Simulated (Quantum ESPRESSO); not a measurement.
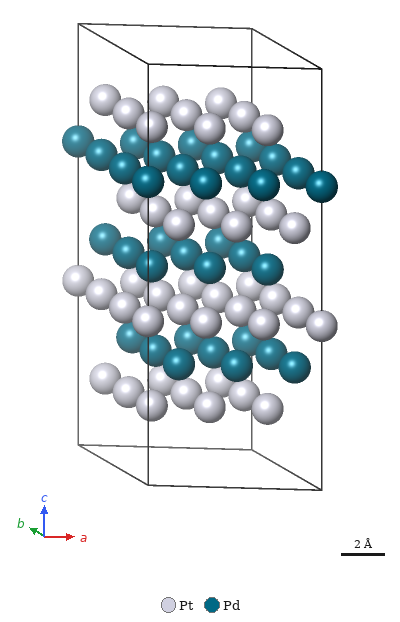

*The input geometry (spheres-only view of the 3 × 3 repeat of the cell, with the vacuum cut short, seen slightly off an axis). An atom can appear more than once, as a periodic image.*

# Run report: Pd3Pt4, band-structure run (part 1 of 2)

The run: band-structure run of Pd3Pt4 (slab, 7 atoms in the cell). Method and program: Kohn-Sham DFT of a periodic cell, PBE, unnamed-code NC SR PBE, no spin polarisation (Quantum ESPRESSO 7.5).

The structure derives from a Materials Project entry.

**The input**
```
&CONTROL
  calculation = 'scf'
  prefix = 'pwscf'
  outdir = './tmp'
  pseudo_dir = './pseudo'
  tprnfor = .true.
  disk_io = 'low'
/
&SYSTEM
  ibrav = 0
  celldm(1) = 8
  nat = 7
  ntyp = 2
  ecutwfc = 84
  nbnd = 80
  occupations = 'smearing'
  smearing = 'mv'
  degauss = 0.00734986
/
&ELECTRONS
  conv_thr = 7d-09
  electron_maxstep = 150
  mixing_beta = 0.3
  mixing_mode = 'local-TF'
/
ATOMIC_SPECIES
Pt   195.0840 Pt.upf
Pd   106.4200 Pd.upf
CELL_PARAMETERS alat
  0.6535623933140  -0.0000000000000   0.0000000000000
 -0.3267811966665   0.5660016355735   0.0000000000000
  0.0000000000000   0.0000000000000   6.7749281368707
ATOMIC_POSITIONS crystal
Pt     0.3333333333    0.6666666667    0.2614962411
Pd     0.6666666667    0.3333333333    0.3409974941
Pt     0.0000000000    0.0000000000    0.4204987470
Pd     0.3333333333    0.6666666667    0.5000000000
Pt     0.6666666666    0.3333333333    0.5795012530
Pd     0.0000000000    0.0000000000    0.6590025059
Pt     0.3333333333    0.6666666666    0.7385037589
K_POINTS automatic
11 11 1 0 0 0
```

**File bands.in**
```
&CONTROL
  calculation = 'bands'
  prefix = 'pwscf'
  outdir = './tmp'
  pseudo_dir = './pseudo'
  disk_io = 'low'
  verbosity = 'high'
/
&SYSTEM
  ibrav = 0
  celldm(1) = 8
  nat = 7
  ntyp = 2
  ecutwfc = 84
  nbnd = 80
  occupations = 'smearing'
  smearing = 'mv'
  degauss = 0.00734986
/
&ELECTRONS
  conv_thr = 1d-06
  electron_maxstep = 150
  mixing_beta = 0.3
  mixing_mode = 'local-TF'
  diago_david_ndim = 4
/
ATOMIC_SPECIES
Pt   195.0840 Pt.upf
Pd   106.4200 Pd.upf
CELL_PARAMETERS alat
  0.6535623933140  -0.0000000000000   0.0000000000000
 -0.3267811966665   0.5660016355735   0.0000000000000
  0.0000000000000   0.0000000000000   6.7749281368707
ATOMIC_POSITIONS crystal
Pt     0.3333333333    0.6666666667    0.2614962411
Pd     0.6666666667    0.3333333333    0.3409974941
Pt     0.0000000000    0.0000000000    0.4204987470
Pd     0.3333333333    0.6666666667    0.5000000000
Pt     0.6666666666    0.3333333333    0.5795012530
Pd     0.0000000000    0.0000000000    0.6590025059
Pt     0.3333333333    0.6666666666    0.7385037589
K_POINTS crystal
36
 0.0000000000  0.0000000000  0.0000000000 1
 0.0416666667  0.0000000000  0.0000000000 1
 0.0833333333  0.0000000000  0.0000000000 1
 0.1250000000  0.0000000000  0.0000000000 1
 0.1666666667  0.0000000000  0.0000000000 1
 0.2083333333  0.0000000000  0.0000000000 1
 0.2500000000  0.0000000000  0.0000000000 1
 0.2916666667  0.0000000000  0.0000000000 1
 0.3333333333  0.0000000000  0.0000000000 1
 0.3750000000  0.0000000000  0.0000000000 1
 0.4166666667  0.0000000000  0.0000000000 1
 0.4583333333  0.0000000000  0.0000000000 1
 0.5000000000  0.0000000000  0.0000000000 1
 0.4761904762  0.0476190476  0.0000000000 1
 0.4523809524  0.0952380952  0.0000000000 1
 0.4285714286  0.1428571429  0.0000000000 1
 0.4047619048  0.1904761905  0.0000000000 1
 0.3809523810  0.2380952381  0.0000000000 1
 0.3571428571  0.2857142857  0.0000000000 1
 0.3333333333  0.3333333333  0.0000000000 1
 0.3125000000  0.3125000000  0.0000000000 1
 0.2916666667  0.2916666667  0.0000000000 1
 0.2708333333  0.2708333333  0.0000000000 1
 0.2500000000  0.2500000000  0.0000000000 1
 0.2291666667  0.2291666667  0.0000000000 1
 0.2083333333  0.2083333333  0.0000000000 1
 0.1875000000  0.1875000000  0.0000000000 1
 0.1666666667  0.1666666667  0.0000000000 1
 0.1458333333  0.1458333333  0.0000000000 1
 0.1250000000  0.1250000000  0.0000000000 1
 0.1041666667  0.1041666667  0.0000000000 1
 0.0833333333  0.0833333333  0.0000000000 1
 0.0625000000  0.0625000000  0.0000000000 1
 0.0416666667  0.0416666667  0.0000000000 1
 0.0208333333  0.0208333333  0.0000000000 1
 0.0000000000  0.0000000000  0.0000000000 1
```

Hardware: 2 threads of Arm Neoverse V2, 24 GiB of memory available, shared host.

Launch command:
```bash
OMP_NUM_THREADS=1 mpirun -n 2 pw.x -nk 2 -in pw.in > pw.out
OMP_NUM_THREADS=1 mpirun -n 2 pw.x -nk 2 -in bands.in > bands.out
```

**The program's output**
```
This program is part of the open-source Quantum ESPRESSO suite
     for quantum simulation of materials; please cite
         "P. Giannozzi et al., J. Phys.:Condens. Matter 21 395502 (2009);
         "P. Giannozzi et al., J. Phys.:Condens. Matter 29 465901 (2017);
         "P. Giannozzi et al., J. Chem. Phys. 152 154105 (2020);
          URL
     in publications or presentations arising from this work. More details at

     Message from routine setup:
     using ibrav=0 with symmetry is DISCOURAGED, use correct ibrav instead

     K-points division:     npool     =       2
     Subspace diagonalization in iterative solution of the eigenvalue problem:
     a serial algorithm will be used

     G-vector sticks info
     --------------------
     sticks:   dense  smooth     PW     G-vecs:    dense   smooth      PW
     Sum         637     637    187               133589   133589   21213

     Using Slab Decomposition

     bravais-lattice index     =            0
     lattice parameter (alat)  =       8.0000  a.u.
     unit-cell volume          =    1283.1558 (a.u.)^3
     number of atoms/cell      =            7
     number of atomic types    =            2
     number of electrons       =       126.00
     number of Kohn-Sham states=           80
     kinetic-energy cutoff     =      84.0000  Ry
     charge density cutoff     =     336.0000  Ry
     scf convergence threshold =      7.0E-09
     mixing beta               =       0.3000
     number of iterations used =            8  local-TF  mixing
     Exchange-correlation= PBE
                           (   1   4   3   4   0   0   0)

     celldm(1)=   8.000000  celldm(2)=   0.000000  celldm(3)=   0.000000
     celldm(4)=   0.000000  celldm(5)=   0.000000  celldm(6)=   0.000000

     crystal axes: (cart. coord. in units of alat)
               a(1) = (   0.653562  -0.000000   0.000000 )
               a(2) = (  -0.326781   0.566002   0.000000 )
               a(3) = (   0.000000   0.000000   6.774928 )

     reciprocal axes: (cart. coord. in units 2 pi/alat)
               b(1) = (  1.530076  0.883390 -0.000000 )
               b(2) = (  0.000000  1.766779 -0.000000 )
               b(3) = ( -0.000000 -0.000000  0.147603 )

     PseudoPot. # 1 for Pt read from file:
     Pt.upf
     Pseudo is Norm-conserving + core correction, Zval = 18.0
    unnamed make-channels, of a published file: Generated using ONCVPSP code by D. R.
     Using radial grid of 1374 points,  8 beta functions with:
                l(1) =   0
                l(2) =   0
                l(3) =   1
                l(4) =   1
                l(5) =   2
                l(6) =   2
                l(7) =   3
                l(8) =   3

     PseudoPot. # 2 for Pd read from file:
     Pd.upf
     Pseudo is Norm-conserving + core correction, Zval = 18.0
    unnamed make-channels, of a published file: Generated using ONCVPSP code by D. R.
     Using radial grid of 1252 points,  7 beta functions with:
                l(1) =   0
                l(2) =   0
                l(3) =   1
                l(4) =   1
                l(5) =   2
                l(6) =   2
                l(7) =   3

     atomic species   valence    mass     pseudopotential
     Pt               18.00   195.08400     Pt( 1.00)
     Pd               18.00   106.42000     Pd( 1.00)

     12 Sym. Ops., with inversion, found ( 6 have fractional translation)

   Cartesian axes

     site n.     atom                  positions (alat units)
         1        Pt     tau(   1) = (  -0.0000000   0.3773344   1.7716182  )
         2        Pd     tau(   2) = (   0.3267812   0.1886672   2.3102335  )
         3        Pt     tau(   3) = (   0.0000000   0.0000000   2.8488488  )
         4        Pd     tau(   4) = (  -0.0000000   0.3773344   3.3874641  )
         5        Pt     tau(   5) = (   0.3267812   0.1886672   3.9260793  )
         6        Pd     tau(   6) = (   0.0000000   0.0000000   4.4646946  )
         7        Pt     tau(   7) = (  -0.0000000   0.3773344   5.0033099  )

     number of k points=    16  Marzari-Vanderbilt smearing, width (Ry)=  0.0073
                       cart. coord. in units 2pi/alat
        k(    1) = (   0.0000000   0.0000000   0.0000000), wk =   0.0165289
        k(    2) = (   0.0000000   0.1606163   0.0000000), wk =   0.0991736
        k(    3) = (   0.0000000   0.3212326   0.0000000), wk =   0.0991736
        k(    4) = (   0.0000000   0.4818489   0.0000000), wk =   0.0991736
        k(    5) = (   0.0000000   0.6424652   0.0000000), wk =   0.0991736
        k(    6) = (   0.0000000   0.8030815   0.0000000), wk =   0.0991736
        k(    7) = (   0.1390978   0.2409245   0.0000000), wk =   0.0991736
        k(    8) = (   0.1390978   0.4015408   0.0000000), wk =   0.1983471
        k(    9) = (   0.1390978   0.5621571   0.0000000), wk =   0.1983471
        k(   10) = (   0.1390978   0.7227734   0.0000000), wk =   0.1983471
        k(   11) = (   0.1390978   0.8833897   0.0000000), wk =   0.0991736
        k(   12) = (   0.2781956   0.4818489   0.0000000), wk =   0.0991736
        k(   13) = (   0.2781956   0.6424652   0.0000000), wk =   0.1983471
        k(   14) = (   0.2781956   0.8030815   0.0000000), wk =   0.1983471
        k(   15) = (   0.4172934   0.7227734   0.0000000), wk =   0.0991736
        k(   16) = (   0.4172934   0.8833897   0.0000000), wk =   0.0991736

     Dense  grid:   133589 G-vectors     FFT dimensions: (  36,  36, 320)

     Initial potential from superposition of free atoms

     starting charge     125.9989, renormalised to     126.0000

     negative rho (up, down):  2.411E-05 0.000E+00
     Starting wfcs are   67 randomized atomic wfcs +   13 random wfcs

     Self-consistent Calculation

     iteration #  1     ecut=    84.00 Ry     beta= 0.30
     Davidson diagonalization with overlap
     ethr =  1.00E-02,  avg # of iterations =  6.9

     negative rho (up, down):  3.099E-03 0.000E+00

     total energy              =   -1856.36361047 Ry
     estimated scf accuracy    <       8.32177156 Ry

     iteration #  2     ecut=    84.00 Ry     beta= 0.30
     Davidson diagonalization with overlap
     ethr =  6.60E-03,  avg # of iterations =  1.0

     negative rho (up, down):  6.226E-03 0.000E+00

     total energy              =   -1856.43142836 Ry
     estimated scf accuracy    <       0.89551125 Ry

     iteration #  3     ecut=    84.00 Ry     beta= 0.30
     Davidson diagonalization with overlap
     ethr =  7.11E-04,  avg # of iterations =  1.4

     negative rho (up, down):  7.332E-03 0.000E+00

     total energy              =   -1856.45180348 Ry
     estimated scf accuracy    <       0.17287803 Ry

     iteration #  4     ecut=    84.00 Ry     beta= 0.30
     Davidson diagonalization with overlap
     ethr =  1.37E-04,  avg # of iterations =  3.6

     negative rho (up, down):  9.443E-03 0.000E+00

     total energy              =   -1856.43125018 Ry
     estimated scf accuracy    <       0.07118564 Ry

     iteration #  5     ecut=    84.00 Ry     beta= 0.30
     Davidson diagonalization with overlap
     ethr =  5.65E-05,  avg # of iterations =  3.4

     negative rho (up, down):  9.694E-03 0.000E+00

     total energy              =   -1856.43710402 Ry
     estimated scf accuracy    <       0.07644238 Ry

     iteration #  6     ecut=    84.00 Ry     beta= 0.30
     Davidson diagonalization with overlap
     ethr =  5.65E-05,  avg # of iterations =  1.0

     negative rho (up, down):  9.085E-03 0.000E+00

     total energy              =   -1856.43736510 Ry
     estimated scf accuracy    <       0.00737794 Ry

     iteration #  7     ecut=    84.00 Ry     beta= 0.30
     Davidson diagonalization with overlap
     ethr =  5.86E-06,  avg # of iterations =  5.8

     negative rho (up, down):  8.267E-03 0.000E+00

     total energy              =   -1856.43742188 Ry
     estimated scf accuracy    <       0.00329187 Ry

     iteration #  8     ecut=    84.00 Ry     beta= 0.30
     Davidson diagonalization with overlap
     ethr =  2.61E-06,  avg # of iterations =  3.4

     negative rho (up, down):  7.205E-03 0.000E+00

     total energy              =   -1856.43760808 Ry
     estimated scf accuracy    <       0.00264542 Ry

     iteration #  9     ecut=    84.00 Ry     beta= 0.30
     Davidson diagonalization with overlap
     ethr =  2.10E-06,  avg # of iterations =  4.5

     negative rho (up, down):  4.645E-03 0.000E+00

     total energy              =   -1856.43734839 Ry
     estimated scf accuracy    <       0.00611959 Ry

     iteration # 10     ecut=    84.00 Ry     beta= 0.30
     Davidson diagonalization with overlap
     ethr =  2.10E-06,  avg # of iterations =  8.1

     negative rho (up, down):  2.370E-03 0.000E+00

     total energy              =   -1856.43728424 Ry
     estimated scf accuracy    <       0.00036861 Ry

     iteration # 11     ecut=    84.00 Ry     beta= 0.30
     Davidson diagonalization with overlap
     ethr =  2.93E-07,  avg # of iterations =  7.2

     negative rho (up, down):  1.466E-03 0.000E+00

     total energy              =   -1856.43727442 Ry
     estimated scf accuracy    <       0.00009674 Ry

     iteration # 12     ecut=    84.00 Ry     beta= 0.30
     Davidson diagonalization with overlap
     ethr =  7.68E-08,  avg # of iterations =  4.5

     negative rho (up, down):  8.606E-04 0.000E+00

     total energy              =   -1856.43727111 Ry
     estimated scf accuracy    <       0.00004278 Ry

     iteration # 13     ecut=    84.00 Ry     beta= 0.30
     Davidson diagonalization with overlap
     ethr =  3.40E-08,  avg # of iterations =  5.1

     negative rho (up, down):  2.722E-04 0.000E+00

     total energy              =   -1856.43726438 Ry
     estimated scf accuracy    <       0.00000273 Ry

     iteration # 14     ecut=    84.00 Ry     beta= 0.30
     Davidson diagonalization with overlap
     ethr =  2.17E-09,  avg # of iterations =  7.1

     negative rho (up, down):  1.350E-04 0.000E+00

     total energy              =   -1856.43726299 Ry
     estimated scf accuracy    <       0.00000123 Ry

     iteration # 15     ecut=    84.00 Ry     beta= 0.30
     Davidson diagonalization with overlap
     ethr =  9.73E-10,  avg # of iterations =  2.3

     negative rho (up, down):  4.734E-05 0.000E+00

     total energy              =   -1856.43726246 Ry
     estimated scf accuracy    <       0.00000018 Ry

     iteration # 16     ecut=    84.00 Ry     beta= 0.30
     Davidson diagonalization with overlap
     ethr =  1.40E-10,  avg # of iterations =  3.1

     negative rho (up, down):  2.543E-05 0.000E+00

     total energy              =   -1856.43726233 Ry
     estimated scf accuracy    <       0.00000014 Ry

     iteration # 17     ecut=    84.00 Ry     beta= 0.30
     Davidson diagonalization with overlap
     ethr =  1.13E-10,  avg # of iterations =  1.4

     total energy              =   -1856.43726222 Ry
     estimated scf accuracy    <       0.00000003 Ry

     iteration # 18     ecut=    84.00 Ry     beta= 0.30
     Davidson diagonalization with overlap
     ethr =  2.03E-11,  avg # of iterations =  3.1

     End of self-consistent calculation

          k = 0.0000 0.0000 0.0000 ( 16785 PWs)   bands (ev):

   -88.8826 -88.8826 -88.4206 -88.4206 -74.6510 -74.6510 -74.6444 -43.0101
   -43.0028 -42.8793 -42.8793 -42.8792 -42.8792 -42.5203 -42.5203 -42.5203
   -42.5203 -42.3273 -42.3273 -40.4436 -40.4313 -40.4277 -40.1990 -40.1990
   -40.1990 -40.1990 -40.1850 -40.1850   0.7804   1.2080   1.9228   2.0157
     3.5337   3.7201   3.8620   5.9585   6.0261   6.0261   6.1216   6.1525
     6.1525   6.2947   6.3926   6.5180   6.5180   6.5263   6.5263   6.5842
     6.5842   6.7324   6.7324   6.8723   6.8723   7.1096   8.0926   8.0926
     8.1050   8.1050   8.2342   8.2342   8.3478   8.6136   8.6136   9.0248
     9.0248   9.3663   9.3663   9.4910   9.4910   9.8880  10.2411  14.8834
    15.2034  16.0986  17.1539  17.5798  19.3918  19.6363  21.8278  22.1945

          k = 0.0000 0.1606 0.0000 ( 16739 PWs)   bands (ev):
```

The PBE band structure behind this (7 atoms in its input) needed 9.3 min (wall time) on 2 MPI ranks of Arm Neoverse V2. The machine was shared, so the time is rough.
